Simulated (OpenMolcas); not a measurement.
# Run report: Fe³⁺, multiconfigurational calculation

System: Fe³⁺, among 4 point charges of −2 e at 2 Å, square (D4h), whose field is part of the energies.
Method: state-averaged SS-CASPT2, IPEA shift 0.25, imaginary shift 0.1 hartree, closed shells 3s 3p correlated, active space 5 electrons in the shell 3d, basis ANO-RCC-VDZP, DKH2 scalar Hamiltonian, spin-orbit coupling by RASSI with atomic mean-field integrals (OpenMolcas).

**Key numbers**

```tsv
quantity	value
outcome	converged
energy of the lowest spin-free term	−1276.10140 hartree
energy of the lowest spin-orbit level	−1276.10155 hartree
CASPT2 correlation energy	−0.2642 hartree
largest spread among components of a term	0.0 cm⁻¹
lowest reference weight	0.950
hardware	1 thread of Arm Neoverse V1, 24 GiB of memory available, shared host
wall time	6.7 s
```

**Notes**

Limits: point charges lack covalency, field too small at true ligand charges; small active space favours high spin, ground spin may be wrong.

**Input**
```
&GATEWAY
Coord
1

Fe 0.0 0.0 0.0
Basis=ANO-RCC-VDZP
Group=XYZ
NoMove
AngMom=0.0 0.0 0.0
AMFI
XField
2 Angstrom 0
2.000000 0.000000 0.000000 -2.000000
0.000000 2.000000 0.000000 -2.000000
&SEWARD
&RASSCF
FileOrb=start.orb
Symmetry=1
Spin=6
nActEl=5 0 0
Inactive=3 6
Ras2=5 0
CIRoot=1 1 1
SDav=1
CIMx=300
Iter=120 100
PrWF=0.3
OrbListing=Nothing
MaxOrb=0
>>> COPY $Project.JobIph JOB001
&RASSCF
FileOrb=start.orb
Symmetry=1
Spin=4
nActEl=5 0 0
Inactive=3 6
Ras2=5 0
CIRoot=24 24 1
SDav=24
CIMx=300
Iter=120 100
PrWF=0.3
OrbListing=Nothing
MaxOrb=0
>>> COPY $Project.JobIph JOB002
&RASSCF
FileOrb=start.orb
Symmetry=1
Spin=2
nActEl=5 0 0
Inactive=3 6
Ras2=5 0
CIRoot=75 75 1
SDav=75
CIMx=300
Iter=120 100
PrWF=0.3
OrbListing=Nothing
MaxOrb=0
>>> COPY $Project.JobIph JOB003
&RASSI
NrOfJobIphs=3 1 24 75
1
1 2 3 4 5 6 7 8 9 10 11 12 13 14 15 16 17 18 19 20 21 22 23 24
1 2 3 4 5 6 7 8 9 10 11 12 13 14 15 16 17 18 19 20 21 22 23 24 25 26 27
28 29 30 31 32 33 34 35 36 37 38 39 40 41 42 43 44 45 46 47 48 49 50 51
52 53 54 55 56 57 58 59 60 61 62 63 64 65 66 67 68 69 70 71 72 73 74 75
IphNames
JOB001
JOB002
JOB003
EJob
SpinOrbit
DIPRint=1.0
SOCoupling=1000.0
Subsets=2
Property=9
'ANGMOM' 1 'ANGMOM' 2 'ANGMOM' 3 'MLTPL  1' 1 'MLTPL  1' 2 'MLTPL  1' 3
'AMFI' 1 'AMFI' 2 'AMFI' 3
SOProperty=3
'ANGMOM' 1 'ANGMOM' 2 'ANGMOM' 3
>>> COPY JOB001 $Project.JobIph
&CASPT2
Multistate=1 1
Frozen=2 3
IPEA=0.25
Imaginary=0.1
MaxIter=60
WThr=0.0 0.3 0.05
PrWF=0.5
NoMix
>>> COPY JOB002 $Project.JobIph
&CASPT2
Multistate=24 1 2 3 4 5 6 7 8 9 10 11 12 13 14 15 16 17 18 19 20 21 22
23 24
NoMult
Frozen=2 3
IPEA=0.25
Imaginary=0.1
MaxIter=60
WThr=0.0 0.3 0.05
PrWF=0.5
NoMix
>>> COPY JOB003 $Project.JobIph
&CASPT2
Multistate=75 1 2 3 4 5 6 7 8 9 10 11 12 13 14 15 16 17 18 19 20 21 22
23 24 25 26 27 28 29 30 31 32 33 34 35 36 37 38 39 40 41 42 43 44 45 46
47 48 49 50 51 52 53 54 55 56 57 58 59 60 61 62 63 64 65 66 67 68 69 70
71 72 73 74 75
NoMult
Frozen=2 3
IPEA=0.25
Imaginary=0.1
MaxIter=60
WThr=0.0 0.3 0.05
PrWF=0.5
NoMix
```

The file start.orb holds starting orbitals from an earlier step. A driver script formed the levels outside the program, from RASSI's spin-orbit matrix and the CASPT2 energies (for multi-state variants, the effective Hamiltonian), averaged over the components of each term or state. The log and the time are those of the CASPT2 step.

Run as:
```bash
OMP_NUM_THREADS=1 MOLCAS_MEM=1689 MOLCAS_PROJECT=a pymolcas a.inp > a.log  # once for each step of the input, in one work folder
```

**Output (extracts)**
```
--- CASPT2 ---
Orbital specifications:
      -----------------------

      Symmetry species                           1   2
                                                ag  au
      Frozen orbitals                            2   3
      Inactive orbitals                          1   3
      Active orbitals                            5   0
      Secondary orbitals                         7  13
      Deleted orbitals                           0   0
      Number of basis functions                 15  19
Type of calculation                        SS-CASPT2
      Fock operator                              state-specific
      IPEA shift                                 0.25
      Real shift                                 0.00
      Imaginary shift                            0.10
      The input orbitals will be transformed to quasi-canonical
Reference energy:       -1275.8371740898
      E2 (Non-variational):      -0.2641460002
      Shift correction:          -0.0000786153
      E2 (Variational):          -0.2642246154
      Total energy:           -1276.1013987053
      Residual norm:              0.0000002348
      Reference weight:           0.96082
      Contributions to the CASPT2 correlation energy
      Active & Virtual Only:         -0.0522236975
      One Inactive Excited:          -0.1359307909
      Two Inactive Excited:          -0.0759915118
::    CASPT2 Root  1     Total energy:  -1276.10139871
--- CASPT2 ---
Orbital specifications:
      -----------------------

      Symmetry species                           1   2
                                                ag  au
      Frozen orbitals                            2   3
      Inactive orbitals                          1   3
      Active orbitals                            5   0
      Secondary orbitals                         7  13
      Deleted orbitals                           0   0
      Number of basis functions                 15  19
Type of calculation                        SS-CASPT2
      Fock operator                              state-specific
      IPEA shift                                 0.25
      Real shift                                 0.00
      Imaginary shift                            0.10
      The input orbitals will be transformed to quasi-canonical
Reference energy:       -1275.6851164453
      E2 (Non-variational):      -0.2804340260
      Shift correction:          -0.0000997989
      E2 (Variational):          -0.2805338249
      Total energy:           -1275.9656502703
      Residual norm:              0.0000003950
      Reference weight:           0.95640
      Contributions to the CASPT2 correlation energy
      Active & Virtual Only:         -0.0598110713
      One Inactive Excited:          -0.1433057178
      Two Inactive Excited:          -0.0773172368
Reference energy:       -1275.6827674712
      E2 (Non-variational):      -0.2780435322
      Shift correction:          -0.0001004126
      E2 (Variational):          -0.2781439448
      Total energy:           -1275.9609114160
      Residual norm:              0.0000006651
      Reference weight:           0.95720
      Contributions to the CASPT2 correlation energy
      Active & Virtual Only:         -0.0583275967
      One Inactive Excited:          -0.1425072828
      Two Inactive Excited:          -0.0772086526
::    CASPT2 Root  1     Total energy:  -1275.96565027
::    CASPT2 Root  2     Total energy:  -1275.96091142
::    CASPT2 Root  3     Total energy:  -1275.96091141
::    CASPT2 Root  4     Total energy:  -1275.95735068
::    CASPT2 Root  5     Total energy:  -1275.95131169
::    CASPT2 Root  6     Total energy:  -1275.95131169
::    CASPT2 Root  7     Total energy:  -1275.94569669
::    CASPT2 Root  8     Total energy:  -1275.94664997
::    CASPT2 Root  9     Total energy:  -1275.94042199
::    CASPT2 Root 10     Total energy:  -1275.94746272
::    CASPT2 Root 11     Total energy:  -1275.94746272
::    CASPT2 Root 12     Total energy:  -1275.92949860
::    CASPT2 Root 13     Total energy:  -1275.92694886
::    CASPT2 Root 14     Total energy:  -1275.91502810
::    CASPT2 Root 15     Total energy:  -1275.90885890
::    CASPT2 Root 16     Total energy:  -1275.89729445
::    CASPT2 Root 17     Total energy:  -1275.89729446
::    CASPT2 Root 18     Total energy:  -1275.84477511
::    CASPT2 Root 19     Total energy:  -1275.83131954
::    CASPT2 Root 20     Total energy:  -1275.83131953
::    CASPT2 Root 21     Total energy:  -1275.81725482
::    CASPT2 Root 22     Total energy:  -1275.81544948
::    CASPT2 Root 23     Total energy:  -1275.81544949
::    CASPT2 Root 24     Total energy:  -1275.79966015
--- CASPT2 ---
Orbital specifications:
      -----------------------

      Symmetry species                           1   2
                                                ag  au
      Frozen orbitals                            2   3
      Inactive orbitals                          1   3
      Active orbitals                            5   0
      Secondary orbitals                         7  13
      Deleted orbitals                           0   0
      Number of basis functions                 15  19
Type of calculation                        SS-CASPT2
      Fock operator                              state-specific
      IPEA shift                                 0.25
      Real shift                                 0.00
      Imaginary shift                            0.10
      The input orbitals will be transformed to quasi-canonical
Reference energy:       -1275.6074796547
      E2 (Non-variational):      -0.2774454607
      Shift correction:          -0.0000951761
      E2 (Variational):          -0.2775406368
      Total energy:           -1275.8850202915
      Residual norm:              0.0000001806
      Reference weight:           0.95740
      Contributions to the CASPT2 correlation energy
      Active & Virtual Only:         -0.0555558709
      One Inactive Excited:          -0.1517983547
      Two Inactive Excited:          -0.0700912351
Reference energy:       -1275.6074341090
      E2 (Non-variational):      -0.2781392574
      Shift correction:          -0.0001007438
      E2 (Variational):          -0.2782400012
      Total energy:           -1275.8856741101
      Residual norm:              0.0000002706
      Reference weight:           0.95707
      Contributions to the CASPT2 correlation energy
      Active & Virtual Only:         -0.0559446153
      One Inactive Excited:          -0.1517868829
      Two Inactive Excited:          -0.0704077592
::    CASPT2 Root  1     Total energy:  -1275.88502029
::    CASPT2 Root  2     Total energy:  -1275.88567411
::    CASPT2 Root  3     Total energy:  -1275.88567411
::    CASPT2 Root  4     Total energy:  -1275.88658900
::    CASPT2 Root  5     Total energy:  -1275.88472475
::    CASPT2 Root  6     Total energy:  -1275.88164032
::    CASPT2 Root  7     Total energy:  -1275.88164032
::    CASPT2 Root  8     Total energy:  -1275.88012377
::    CASPT2 Root  9     Total energy:  -1275.88040430
::    CASPT2 Root 10     Total energy:  -1275.87743313
::    CASPT2 Root 11     Total energy:  -1275.87743313
::    CASPT2 Root 12     Total energy:  -1275.87525451
::    CASPT2 Root 13     Total energy:  -1275.87468805
::    CASPT2 Root 14     Total energy:  -1275.87629029
::    CASPT2 Root 15     Total energy:  -1275.87429094
::    CASPT2 Root 16     Total energy:  -1275.87429093
::    CASPT2 Root 17     Total energy:  -1275.86939252
::    CASPT2 Root 18     Total energy:  -1275.87001649
::    CASPT2 Root 19     Total energy:  -1275.86613172
::    CASPT2 Root 20     Total energy:  -1275.86613172
::    CASPT2 Root 21     Total energy:  -1275.86680859
::    CASPT2 Root 22     Total energy:  -1275.86332108
::    CASPT2 Root 23     Total energy:  -1275.86332108
::    CASPT2 Root 24     Total energy:  -1275.85671569
::    CASPT2 Root 25     Total energy:  -1275.85352795
::    CASPT2 Root 26     Total energy:  -1275.85374941
::    CASPT2 Root 27     Total energy:  -1275.85558205
::    CASPT2 Root 28     Total energy:  -1275.85240090
::    CASPT2 Root 29     Total energy:  -1275.85240090
::    CASPT2 Root 30     Total energy:  -1275.84587636
```

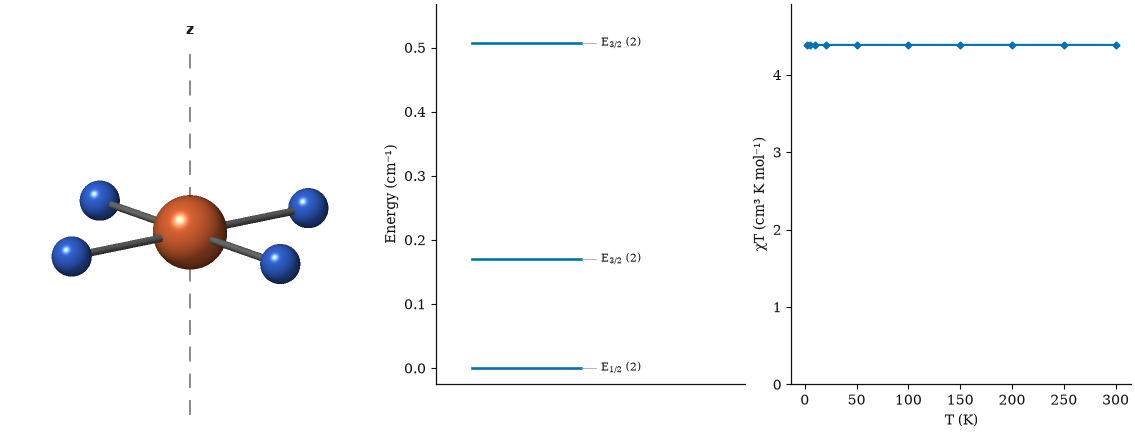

Figure 1. Fe³⁺ (3d⁵) among 4 point charges of −2 e at 2 Å, arranged as: square (D4h), with its levels and susceptibility. Labels give the representation in O, Td, D4 or D3 as the site allows (double group for half-integer spin) where it could be assigned and, in brackets, the degeneracy; spin-free states, where drawn, share the zero of the spin-orbit levels. Powder susceptibility by Van Vleck's formula. The ground level is E₁/₂, a Kramers doublet, 100 % from states of spin multiplicity 6. Its principal g values are 2.00, 6.01 and 6.01, easy-plane. The next level lies at 0.17 cm⁻¹ (E₃/₂). χT is 4.38 cm³ K mol⁻¹ at 2 K and 4.39 at 300 K, an effective moment of 5.92 μB.
